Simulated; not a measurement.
# HfC (Fm-3m): energy less the reference against strain, fitted and tested on a withheld row

The database entry behind the starting cell differs from later determinations by our own check (about 0.2 % long), so it need not match the best structure at ambient conditions.

System: HfC (Fm-3m), 1 C and 1 Hf in the cell. From the study “HfC (Fm-3m) under biaxial strain in the (111) plane”.

Method: DFT LDA, scalar-relativistic, plane waves, PAW; PAW set soft_1. Settings shared by all rows: cutoff 420 eV. Spin-orbit coupling is left out, which can matter for the heavy elements here. The PAW files were made for PBE; the program adapts parts of them to the functional of the run, but their partial waves stay those of PBE, an approximation that was not tested in this session. Only the zone centre was solved, so an instability at another wavevector cannot show here.

Stress is positive in compression; energies are extrapolated to zero smearing, and E0 is that at rest; the edges not held and the atoms are relaxed in each cell; all runs use 16×16×16 k points and Methfessel-Paxton smearing of 0.2 eV.

The table, with one value held back:

| strain (%) | energy less the reference (meV/atom) |
| --- | --- |
| -4 | 72.23 |
| -3 | 39.70 |
| -2 | 17.24 |
| -1 | 4.21 |
| 0 | 0.00 |
| 1 | 4.01 |
| 2 | 15.73 |
| 3 | 34.80 |
| 4 | ? |

Choose a law, fit it, and give the withheld energy less the reference (strain = 4 %).

**Law.** Counted from rest, the energy starts with the square of the strain, and a cubic term holds the first anharmonic part. In symbols, E = c2 x² + c3 x³, x in %, with energy less the reference in meV/atom.

**Fit.** Least squares on 7 rows gives c2 = 4.1396 and c3 = -0.092956.

| strain (%) | computed | fit | computed − fit |
| --- | --- | --- | --- |
| -4 | 72.23 | 72.183 | 0.047 |
| -3 | 39.70 | 39.766 | -0.066 |
| -2 | 17.24 | 17.302 | -0.062 |
| -1 | 4.21 | 4.233 | -0.023 |
| 1 | 4.01 | 4.047 | -0.037 |
| 2 | 15.73 | 15.815 | -0.085 |
| 3 | 34.80 | 34.747 | 0.053 |

The cubic term is negative, so stretching costs less than compression of the same size.

**Prediction.** At strain = 4 % the law predicts 60.284 meV/atom. The computed value is 60.92 meV/atom, 0.636 above the prediction. The row lies beyond the fitted rows, so this is an extrapolation. The miss is 11 times the rms residual of the fit, 0.057.

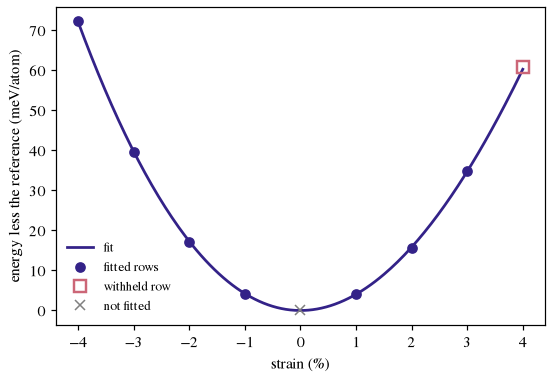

The rows, the fitted law and the withheld row.

Measured cost of this study's runs, whether or not they are used above (LDA, HfC, 2 atoms, cutoff 420 eV), all on 4 threads of Arm Neoverse V1, shared host:

| run | k-mesh | runs | wall time |
| --- | --- | --- | --- |
| cell relaxation | 8×8×8 | 1 | 2.1 s |
| cell relaxation | 16×16×16 | 10 | 3.2 to 25 s each |
| DFPT phonons | 16×16×16 | 9 | 16 to 46 s each |

[Hosts, paths, dates, database ids (printed as entryN), source tags and the programs' standing remarks are cut or masked in the printed files.]
